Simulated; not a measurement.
# The crystal structure of Ti₇P₄

Ti₇P₄, monoclinic, space group C2/m (No. 12), a = 14.595 Å, b = 3.400 Å, c = 13.611 Å and β = 104.8°. Cell and atoms were relaxed with r²SCAN.

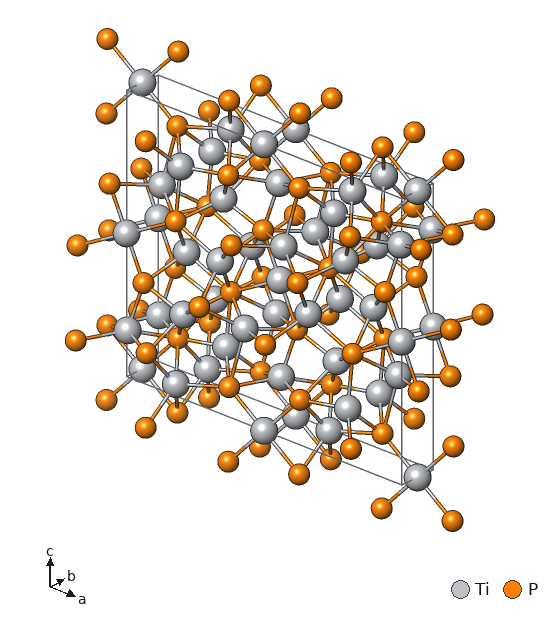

The frame is the conventional cell. Atoms beyond the cell are drawn where they complete the neighbours of those inside.

Of the 28 Ti atoms in the cell, 4 have four P neighbours, 2.43–2.65 Å away, in a flat square. 20 have five P neighbours, 2.41–2.98 Å away, at the corners of a distorted square pyramid. The other 4 have four P neighbours, three at 2.44–2.45 Å and one at 2.64 Å. Taken together, the bonds run through the whole crystal in three dimensions.

The conventional cell holds 4 formula units in 653.0 Å³, which makes a density of 4.67 g/cm³. The run says nothing on whether this crystal structure is the stable one.

Run time: 12 min on 4 threads of Arm Neoverse V1, shared host (cell relaxation, r2SCAN, Ti7P4, 22 atoms, k-mesh 12×12×3, cutoff 500 eV).
